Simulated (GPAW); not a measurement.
**AgI: second-harmonic generation and kin**

How strongly does AgI double the frequency of light? The cell comes from an older database entry, whose edges can differ from later determinations, mostly by under a per cent.

Calculated with GPAW 26.7.0; DFT, PBE, plane-wave PAW (GPAW data sets), scalar-relativistic, independent-particle second-harmonic generation.

The database entry behind the starting cell differs from later determinations by our own check (about 0.3 % short), so it need not match the best structure at ambient conditions.

## 1. The starting structure

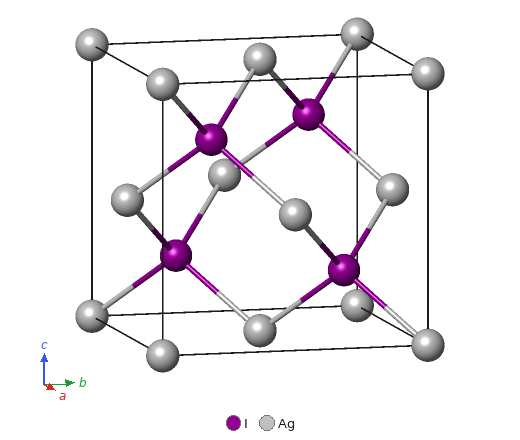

Start, viewed slightly off an axis; iodine purple, silver light grey. This picture shows the conventional cell, with its axes. Bonds to atoms that aren't drawn are left out. Some periodic images of atoms are drawn too.

Structure file:

```cif
data_structure
_symmetry_space_group_name_H-M 'F-43m'
_symmetry_Int_Tables_number 216
_cell_length_a 6.4730
_cell_length_b 6.4730
_cell_length_c 6.4730
_cell_angle_alpha 90.000
_cell_angle_beta 90.000
_cell_angle_gamma 90.000
_cell_volume 271.22
loop_
_atom_site_label
_atom_site_type_symbol
_atom_site_symmetry_multiplicity
_atom_site_Wyckoff_symbol
_atom_site_fract_x
_atom_site_fract_y
_atom_site_fract_z
_atom_site_occupancy
I1 I 4 c 0.25000 0.25000 0.25000 1
Ag1 Ag 4 a 0.00000 0.00000 0.00000 1
```

## 2. Ground state

First the ground state: is it a metal or has it a gap?

This step: DFT, PBE, plane-wave PAW (GPAW data sets), scalar-relativistic, ground state (GPAW 26.7.0).

File gs.py:

```python
from ase import Atoms
from ase.dft.bandgap import bandgap
from gpaw import GPAW, PW, FermiDirac

atoms = Atoms(['I', 'Ag'],
              cell=[[0.000000000000, 3.236500000000, 3.236500000000],
                    [3.236500000000, 0.000000000000, 3.236500000000],
                    [3.236500000000, 3.236500000000, 0.000000000000]],
              scaled_positions=[[0.750000000000, 0.750000000000, 0.750000000000],
                                [0.000000000000, 0.000000000000, 0.000000000000]],
              pbc=[True, True, True])
atoms.calc = GPAW(mode=PW(500), xc='PBE', kpts={'size': (6, 6, 6), 'gamma': True},
                  occupations=FermiDirac(0.05), maxiter=150, txt='gs.txt')
print('energy (eV)', atoms.get_potential_energy())
print('Fermi level (eV)', atoms.calc.get_fermi_level())
print('valence electrons', atoms.calc.get_number_of_electrons())
print('gap (eV)', bandgap(atoms.calc, output=None)[0])
print('direct gap (eV)', bandgap(atoms.calc, direct=True, output=None)[0])
atoms.calc.write('gs.gpw')
```

The run is started by

```
OMP_NUM_THREADS=1 python gs.py
```

Numbers of over 12 decimals in the logs are rounded to 6 here.

Log:

```text
__  _  _
 | _ |_)|_||  |
 |__||  | ||/\| - 26.7.0

Versions:
  Python: 3.12.14
  ASE:    3.29.0
  Numpy:  2.5.5
  Scipy:  1.18.1
  Libxc:  7.0.0

Input parameters:
  mode=PW(ecut=500.0),
  kpts=MonkhorstPack(size=(6, 6, 6), gamma=True),
  maxiter=150,
  occupations=Occupations(name='fermi-dirac', width=0.05, fixmagmom=False),
  xc=XC(name='PBE')

Diagonalizing LCAO Hamiltonian
Converting LCAO to pw mode

[...]
|          4 |        -1.122 |     2.000 |
|          5 |        -1.122 |     2.000 |
[...]
|         14 |         8.895 |     0.000 |
|         15 |         8.895 |     0.000 |

Gap: 1.337 eV
Transition (v -> c):
  (s=0, k=0, n=11, [0.00, 0.00, 0.00]) -> (s=0, k=0, n=12, [0.00, 0.00, 0.00])
No difference between direct/indirect transitions

--- standard output ---
energy (eV) -4.847518
Fermi level (eV) 3.855531
valence electrons 24.0
gap (eV) 1.337191
direct gap (eV) 1.337191
[key lines of the parts left out:]
Converged in 8 steps
Free energy:      -4.847518
dipole moment: (-15.058898, -15.058898, -15.058898)  # |e|*Ang
```

The job ended after 6.8 s (1 thread of Arm Neoverse V2, shared host; peak memory 0.15 GiB).

Read-outs, printed or worked out from the files:

- energy: -4.848 eV
- Fermi energy: 3.856 eV
- gap on the k-mesh: 1.337 eV
- direct gap on the mesh: 1.337 eV
- electrons: 24

There is a gap, 1.34 eV on this mesh (points off the mesh can give less).

## 3. Momentum matrix elements

Second-order sums need momentum matrix elements between all pairs of bands on a mesh that isn't folded by the point group.

This step: DFT, PBE, plane-wave PAW (GPAW data sets), scalar-relativistic, bands at fixed density, momentum matrix elements (GPAW 26.7.0).

File nlo.py:

```python
from ase.dft.bandgap import bandgap
from gpaw import GPAW, FermiDirac
from gpaw.nlopt.matrixel import make_nlodata

calc = GPAW('gs.gpw').fixed_density(kpts={'size': (8, 8, 8), 'gamma': False}, nbands=30, convergence={'bands': 24},
                                    occupations=FermiDirac(0.001), symmetry={'point_group': False, 'time_reversal': True}, txt='nlo.txt')
print('gap (eV)', bandgap(calc, output=None)[0])
print('direct gap (eV)', bandgap(calc, direct=True, output=None)[0])
print('top band over the Fermi level (eV)', min(calc.get_eigenvalues(kpt=k)[23] for k in range(len(calc.get_ibz_k_points()))) - calc.get_fermi_level())
calc.write('nlo.gpw', mode='all')
make_nlodata('nlo.gpw', ni=0, nf=24).write('mml.npz')
```

The run is started by

```
OMP_NUM_THREADS=1 python nlo.py
```

Log:

```text
Diagonalizing LCAO Hamiltonian
Converting LCAO to pw mode
convergence criteria:
- Maximum integral of absolute [eigenst]ate change: 4e-08 eV^2 / valence electron
maximum number of iterations: 150

SCF iterations
|iter     |      energy | eigst |  dens |
|iter:   1||             | +2.44 |       |
|iter:   2||             | +0.53 |       |
|iter:   3||             | -1.51 |       |
|iter:   4||             | -3.07 |       |
|iter:   5||             | -4.55 |       |
|iter:   6||             | -5.68 |       |
|iter:   7||             | -6.69 |       |
[...]
Versions:
  Python: 3.12.14
  ASE:    3.29.0
  Numpy:  2.5.5
  Scipy:  1.18.1
  Libxc:  7.0.0

Input parameters:
  mode=PW(ecut=500.0),
  convergence={'bands': 24},
  gpts=array([24, 24, 24]),
  kpts=MonkhorstPack(size=(8, 8, 8), gamma=False),
  maxiter=150,
  nbands=30,
  occupations=Occupations(name='fermi-dirac', width=0.001, fixmagmom=False),
  parallel={},
  symmetry=Symmetry(point_group=False),
  xc=XC(name='PBE')

--- standard output ---
gap (eV) 1.578210
direct gap (eV) 1.578210
top band over the Fermi level (eV) 14.348568
At least 0.01 GB of memory is required on master.
Calculating momentum matrix elements for spin channel 0.
9.68505859375s |----------------------------------------| Time: 4.821s
```

The job ended after 2.5 min (1 thread; peak memory 0.49 GiB).

This step gave:

| Quantity | Value |
| --- | --- |
| direct gap on the mesh | 1.578 eV |

## 4. Second-harmonic generation

The second-order response, which needs sums over three bands.

This step: DFT, PBE, plane-wave PAW (GPAW data sets), scalar-relativistic, independent-particle second-harmonic generation (GPAW 26.7.0).

File shg.py:

```python
import numpy as np
from gpaw.mpi import world
from gpaw.nlopt.basic import NLOData
from gpaw.nlopt.shg import get_shg

nlodata = NLOData.load('mml.npz', comm=world)
w = np.linspace(0.05, 6, 121)
for pol in ['xyz']:
    x = get_shg(nlodata, freqs=w, eta=0.05, pol=pol, eshift=0, gauge='lg', out_name=f'shg_{pol}.npy')
    np.savetxt(f'shg_{pol}.txt', np.c_[w, x[1].real * 1e12, x[1].imag * 1e12], fmt='%.5g', header='eV, Re and Im chi(2) in pm/V')
```

The run is started by

```
OMP_NUM_THREADS=1 python shg.py
```

Log:

```text

--- standard output ---
Calculating SHG spectrum (in 1 cores).
Calculation in the lg gauge for element xyz.
At least 40.50 MB of memory is required.
33.723388671875s |----------------------------------------| Time: 16.796s
```

Run time: 18 s. Hardware: 1 thread; peak memory 0.1 GiB.

This step gave:

* largest chi(2) component at low energy: 21.59 pm/V
* largest chi(2) at a resonance: 409.5 pm/V

|χ(2)(−2ω;ω,ω)|, xyz against pump photon energy:

| pump photon energy (eV) | \|χ(2)(−2ω;ω,ω)\|, xyz (pm/V) |
| --- | --- |
| 0.25 | 22.5 |
| 0.50 | 26.1 |
| 0.75 | 39.0 |
| 1.00 | 43.8 |
| 1.25 | 41.2 |
| 1.50 | 61.4 |
| 1.75 | 66.0 |
| 2.00 | 82.6 |
| 2.25 | 61.5 |
| 2.50 | 69.8 |
| 2.75 | 131 |
| 3.00 | 107 |
| 3.25 | 243 |
| 3.50 | 263 |
| 3.75 | 57.5 |
| 4.00 | 113 |
| 4.25 | 80.9 |
| 4.50 | 70.4 |
| 4.75 | 30.1 |
| 5.00 | 97.7 |
| 5.25 | 42.4 |
| 5.50 | 47.2 |
| 5.75 | 50.1 |
| 6.00 | 31.7 |

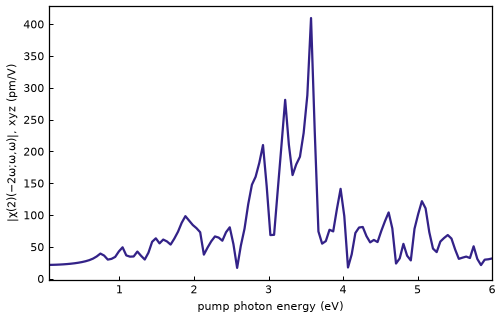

|χ(2)(−2ω;ω,ω)|, xyz, plotted against pump photon energy.

## 5. Shift current

Without inversion, absorption moves charge within the cell, which gives a direct current under uniform light.

This step: DFT, PBE, plane-wave PAW (GPAW data sets), scalar-relativistic, independent-particle shift current (GPAW 26.7.0).

File shift.py:

```python
import numpy as np
from gpaw.mpi import world
from gpaw.nlopt.basic import NLOData
from gpaw.nlopt.shift import get_shift

nlodata = NLOData.load('mml.npz', comm=world)
w = np.linspace(0.0, 8, 121)
for pol in ['xyz']:
    x = get_shift(nlodata, freqs=w, eta=0.2, pol=pol, eshift=0, Etol=0.01, out_name=f'shift_{pol}.npy')
    np.savetxt(f'shift_{pol}.txt', np.c_[w, x[1].real * 1e6], fmt='%.5g', header='eV, sigma in uA/V^2')
```

The run is started by

```
OMP_NUM_THREADS=1 python shift.py
```

Log:

```text

--- standard output ---
Calculating shift current (in 1 cores).
Calculation for element xyz.
At least 40.50 MB of memory is required.
1.023193359375s |----------------------------------------| Time: 0.470s
```

Wall time 1.1 s (1 thread); peak memory 0.1 GiB.

Read-outs, printed or worked out from the files:

| Quantity | Value |
| --- | --- |
| largest shift conductivity in size | 30.26 uA/V² |

The shift-current conductivity, xyz by photon energy:

| photon energy (eV) | shift-current conductivity, xyz (uA/V²) |
| --- | --- |
| 0.0 | 0 |
| 0.5 | 0.0693 |
| 1.0 | 0.168 |
| 1.5 | 0.488 |
| 2.0 | 1.13 |
| 2.5 | 1.61 |
| 3.0 | 3.33 |
| 3.5 | 4.17 |
| 4.0 | 5.38 |
| 4.5 | 5.61 |
| 5.0 | 6.45 |
| 5.5 | 12.6 |
| 6.0 | 28.1 |
| 6.5 | 15.1 |
| 7.0 | 23.9 |
| 7.5 | 13.5 |
| 8.0 | 5.51 |

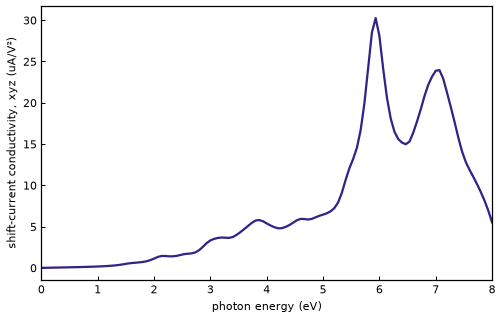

Shift-current conductivity, xyz, plotted against photon energy.

## 6. Results

| Quantity | Value |
| --- | --- |
| largest chi(2) component at low energy (second-harmonic generation, xyz) | 21.6 pm/V |
| largest shift conductivity in size (shift current) | 30.3 uA/V² |

What this shows: The largest component at low energy is 21.6 pm/V; the highest resonance of the components run reaches 410 pm/V on the program's fine grid, a height that hangs on mesh and broadening. Heights and fine structure depend on the k-mesh and the broadening typed. These are independent-particle sums without local fields or excitons, and a gap that is too small makes χ(2) too large. Spin-orbit coupling is left out although heavy atoms are present. Second-order sums converge slowly in k, and this mesh is coarse, so single components can be off by a large factor.

[Machine, clock and banner lines and Python warnings are left out of the logs.]

[Logs are printed without paths, hosts, clocks, repeated set-up lines and the standing remarks that a program may print on its own settings, such as how far it seeks lower states.]

[Hosts, paths, dates, database ids (printed as entryN), source tags and the programs' standing remarks are cut or masked in the printed files.]
